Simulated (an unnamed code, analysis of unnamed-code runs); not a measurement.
# V_Al-H2 in AlAs (F-43m), charge −1, part 2 of 2

Wanted: the geometry of V_Al-H2 at charge −1 in AlAs (F-43m), and the states that it brings. We take a cell of 54 host atoms with 1 Al taken out and 2 H put in.

unnamed code; plane-wave PAW DFT, PBE; relaxation and single points of a defect supercell at fixed charge in a uniform background.

So far. Step 2 (Relaxation, PBE): Neighbours of the added atoms: H54: As34 1.51, H55 2.12, As18 2.97 Å; H55: As30 1.51, H54 2.12, As18 2.97 Å.

### 3. Levels and charges at this geometry

Level of this step: plane-wave PAW DFT, PBE; single point of a charged defect supercell on the structure relaxed with PBE; PAW set soft_1 (unnamed code).

The relaxed structure is kept and the sampling changed to a 2×2×2 shifted mesh. This run also reports how far each state near the gap is spread.

The sampling is now a 2×2×2 shifted mesh.

The input, qm1.point/input.yaml:

```yaml
crystal:
  checkpoint: "../qm1.relax_smeared.run"
  host: checkpoint
total_charge: -1
basis:
  ecutwfc: 420
  xc_grid: 2
hamiltonian:
  xc: pbe
  pseudopotentials: { kind: paw, paw: { folder: soft_1 } }
kpoints:
  mp_grid: { grid: [2, 2, 2], shift: [0.5, 0.5, 0.5] }
scf:
  occupations: { method: fermi_dirac, width: 0.01 }
  max_iter: 100
output:
  forces: true
  eigenvalues: true
  charged_corrections:
    epsilon: 9.51
    static_epsilon: 11.54
    defect_position: [0.333333, 0.666667, 0.666667]
  eigenstates: { localisation: true }
  populations: true
  band_densities: [{ bands: [v1, v1] }, { bands: [c1, c1] }]
  write_density: true
  write_potential: true
  volumetric_format: npy
  elf: true
checkpoint:
  read: "../qm1.relax_smeared.run"
  write: "../qm1.point.run"
  compress: false
  write_wavefunctions: false
  write_every: 100000
```

Started as:

```
$ dft run input.yaml --threads 4 --pin off --max-ram 7536MiB --backend cpu --events-out ev --progress --plain --runs-dir out
```

Numbers of over 12 decimals in the logs are rounded to 6 here.

The program printed:

```text
[...]
crystal.checkpoint: the structure is that of <dir>, a `relax` run, at its step 6: its result, under pbe at a charge of -1 e; 55 atoms read, 0 with a starting moment; crystal.structure_sha256 for this input is
[...]
Crystal: 55 atoms, lattice volume = 1268.332 Å³
Basis set: ecut = 420 eV, 24933 PW (Γ), exchange–correlation on 180×180×180 points (8 copies of the dense FFT grid, shifted against one another)
Bands: 298, of which v1, the nominal top of the filled ones, is band 243 counted from 1 (242 counted from 0)
Symmetry: 1 space group operations
[...]
k-points: 4 of 8 (time reversal used)
[...]
iter 1 solved again at ethr=1.14e-4 eV; its pass at ethr=3.10e-3 eV (dr2=5.56e-1 eV) is discarded
[...]
SCF iter   9: F=-145140.408858 eV  HF=-145140.408858 eV  |F-HF|=1.71e-8  |Δ(HF+E_count)|=   1.96e-8  Δρ=6.86e-7  dr2=1.03e-8  ethr=1.80e-11  ⟨swp⟩=8.8  Hψ=8244  notcnv=0
SCF 1 converged in 9 iterations: F = -145140.408858 eV  dr2 = 1.03e-8
[...]
SCF converged after 9 iterations
Free energy (F): -145140.408858 eV
[...]
Internal energy: -145140.408858 eV  (E = F + TS)
E sigma→0 (E₀):  -145140.408858 eV
Fermi energy:    6.613089 eV
[...]
--- Forces (eV/Å), atoms counted from 1 ---
  atom   1  Al     0.02587140    -0.00298946    -0.00260124
  atom   2  As    -0.00318446    -0.01004528    -0.00996281
  [... 2 atoms left out ...]
  atom   5  Al     0.01250481    -0.01919843    -0.00065374
  [... 7 atoms left out ...]
  atom  13  Al     0.01499894     0.00012540    -0.01896599
  [... 4 atoms left out ...]
  atom  18  As    -0.17097865     0.26609246     0.26925986
  [... 4 atoms left out ...]
  atom  23  Al     0.01533913    -0.00293080     0.01258390
  [... 6 atoms left out ...]
  atom  30  As    -0.02098495    -0.01709753     0.01787468
  atom  31  Al     0.01650255     0.01303465    -0.00269969
  [... 2 atoms left out ...]
  atom  34  As    -0.02164644     0.01701739    -0.01442134
  atom  35  As    -0.17481683    -0.26446514    -0.26737650
  [... 18 atoms left out ...]
  atom  54  H      0.22995230     0.19751945    -0.18927785
  atom  55  H      0.23110703    -0.19118537     0.19962534
  max |Σ_I F_I| component: 1.48e-5 eV/Å
--- Charged-cell corrections in eV (Makov–Payne, q = -1.000 e, ε = 9.510 of the electrons, 11.540 with the ions) ---
[...]
E_corr1          = +0.202009  (monopole, q²α_M/2εL)
  F Makov-Payne    = n/a  (the rows are of the electrons' constant alone; dft place-levels tells what screens the charge)
[...]
--- Band table (eV) ---
[...]
[... further k-points left out ...]
--- Löwdin populations: 55 sites ---
  site symbol       q [e]
     0     Al      2.6409
     1     As     15.3371
  [... 2 atoms left out ...]
     4     Al      2.6464
  [... 7 atoms left out ...]
    12     Al      2.6464
  [... 4 atoms left out ...]
    17     As     15.4365
  [... 4 atoms left out ...]
    22     Al      2.6458
  [... 6 atoms left out ...]
    29     As     15.1590
    30     Al      2.6458
  [... 2 atoms left out ...]
    33     As     15.1589
    34     As     15.4377
  [... 18 atoms left out ...]
    53      H      0.9557
    54      H      0.9557
  spilling = 0.002955 (of n_electrons = 486.000000)
--- Band densities, each state counted as filled ---
  window                                       electrons  max residual (eV)  cut levels
  bands: [v1, v1]                               2.000000             2.9e-9           0
  bands: [c1, c1]                               2.000000             4.2e-4           0
```

It took 4.5 min on 4 threads of Arm Neoverse N1, shared host; peak memory 6.1 GiB; 18 min of CPU time.

In the SCF lines HF is the Harris–Foulkes energy and dr2 the Hartree energy of the density residual, in eV; the loop may stop once dr2 is under the threshold and the program's other checks hold. Hψ counts applications of the Hamiltonian.

Under PBE at a 2×2×2 shifted mesh the largest force component on this structure is 0.27 eV/Å, so it isn't at rest in these settings.

States next to the filling edge at the first k-point, on the run's own zero (eigenstates.tsv). The participation number counts the atoms that a state is spread over, of 55; bands count from 0.

```csv
spin,band,energy (eV),occupation,participation,largest share on,share
both,237,5.087,2.00,34.7,As35,0.08
both,238,5.164,2.00,31.7,As35,0.07
both,239,5.288,2.00,17.9,As35,0.17
both,240,5.488,2.00,18.1,As35,0.20
both,241,5.516,2.00,38.4,As35,0.05
both,242,5.871,2.00,7.1,As18,0.33
both,243,7.591,0.00,44.3,Al9,0.04
both,244,7.611,0.00,47.8,Al36,0.03
both,245,7.619,0.00,44.4,Al44,0.04
both,246,7.712,0.00,47.1,Al19,0.04
both,247,7.891,0.00,45.6,Al33,0.04
```

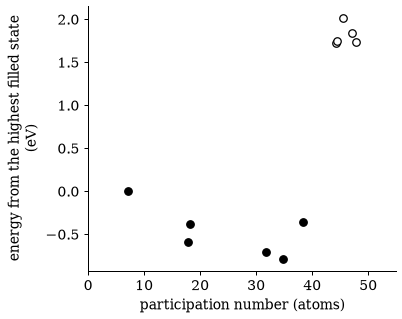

States next to the filling edge at the first k-point: energy against spread. Filled marks are occupied, open marks empty.

Under PBE at the first k-point of a 2×2×2 shifted mesh, the highest filled state is spread over 7 of 55 atoms, and the lowest empty one, 1.72 eV above it, is spread over 44 of 55 atoms.

Valence electrons by atom (Löwdin), nearest atoms first, with the excess over far atoms of the same element, which can also hold differences between inequivalent host sites (the log counts sites from 0):

```csv
atom,distance from the centre (Å),electrons,excess
H54,1.26,0.956,-
H55,1.26,0.956,-
As35,2.33,15.438,0.098
As18,2.33,15.437,0.096
As34,2.77,15.159,-0.181
As30,2.77,15.159,-0.181
Al31,3.96,2.646,0.006
Al23,3.96,2.646,0.006
```

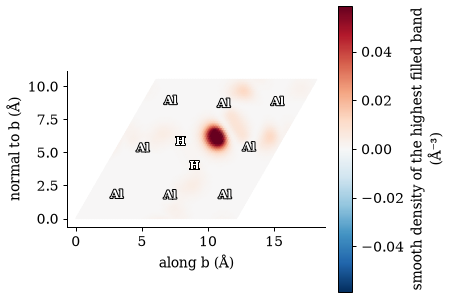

Smooth density of the highest filled band in the bc plane at fractional x = 0.333, through the centre, with atoms of Al and H within 0.45 Å of it.

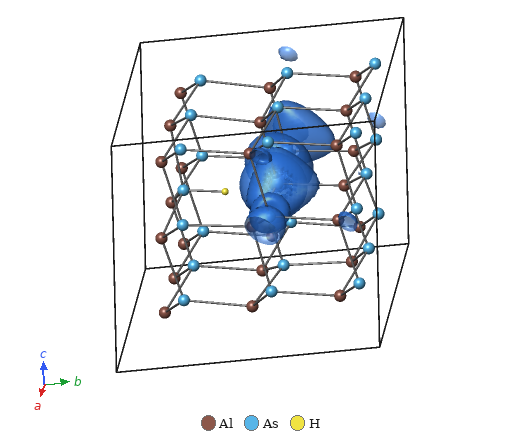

Surfaces of smooth density of the highest filled band = ±0.016 Å⁻³, which hold about 50 % of the integral of its size. The two colours are the two signs.

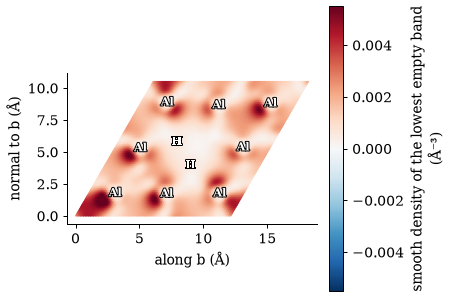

Smooth density of the lowest empty band in the bc plane at fractional x = 0.333, through the centre, with atoms of Al and H within 0.45 Å of it.

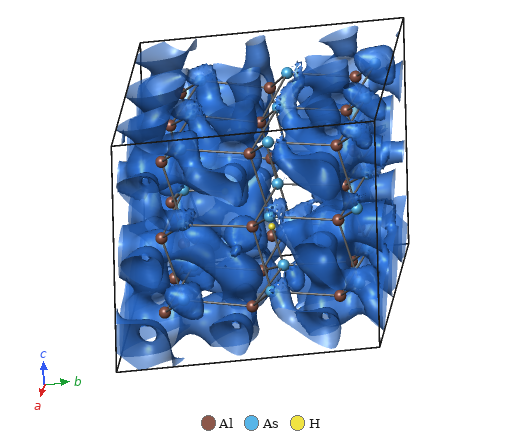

Surfaces of smooth density of the lowest empty band = ±0.0022 Å⁻³, which hold about 50 % of the integral of its size. The two colours are the two signs.

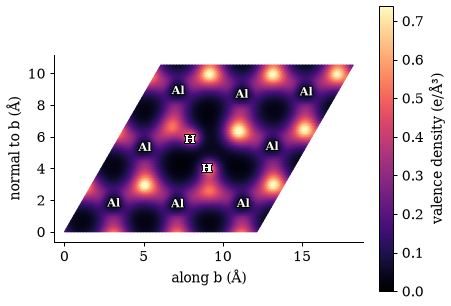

Valence density in the bc plane at fractional x = 0.333, through the centre, with atoms of Al and H within 0.45 Å of it. It is the smooth field of the valence electrons, not physical close to the nuclei.

From the caveats of place-levels on the PBE run of this state at a 2×2×2 shifted mesh, each cut to its opening words:

- charge −1: it parts from the run at its places by a charge that spreads by about 2.6 Å along one vector (1.7 Å or more is wide), by its potential at epsilon 9.51, taken [...]
- charge −1: its alignment with the host at atomic sites is doubtful: the mean over the far sites moves by +0.0602 eV from their farther parts to their nearer, more than [...]

### 4. What came out

| Property | Result |
| --- | --- |
| charge | −1 |
| total moment | none, the run has no spin polarisation |
| energy gained in the first finished relaxation of this state as set up | 1.26 eV, from the start as set up |
| largest displacement from the places given at the start | 0.30 Å |
| atoms nearest to the centre | H 1.26, H 1.26, As 2.33, As 2.33, As 2.77, As 2.77 Å |
| highest filled state at the first k-point | spread over 7 of 55 atoms |
| lowest empty state at the first k-point | 1.72 eV above it, spread over 44 of 55 atoms |

In words: At charge −1 the cell relaxes by 1.26 eV from its start (a figure that depends in part on that start) in its first finished relaxation; after the last one (PBE) atoms stand up to 0.30 Å from the places given at the start; at the first k-point the highest filled state is spread over 7 of 55 atoms and the lowest empty one lies 1.72 eV above it. place-levels (PBE) holds charge −1 at 0 μB (lowest) and 2 μB (1.63 eV over the lowest). The energy fell by 1.257 eV from the randomly displaced start; against the sites as typed, H55 ends farthest off, by 0.30 Å, once the mean shift is taken out. Against a neutral run at the same places, place-levels reads the difference in charge as wide (2.64 Å where it is widest against the cell, wide from 1.72 Å); the carrier so read can be that of either run. What this leaves open: PBE makes the gap too small and tends to spread out bound carriers; force components of up to 0.27 eV/Å remain in a run at the final settings.

[Logs are printed without paths, hosts, clocks, repeated set-up lines and the standing remarks that a program may print on its own settings, such as how far it seeks lower states.]

[Hosts, paths, dates, database ids (printed as entryN), source tags and the programs' standing remarks are cut or masked in the printed files.]

[A defect's name tells the site on which it was built; relaxed atoms can leave that site.]

[For some hosts the program warned that the k-mesh of the response run may be too coarse for force constants and the static dielectric constant; such warnings are not shown here.]
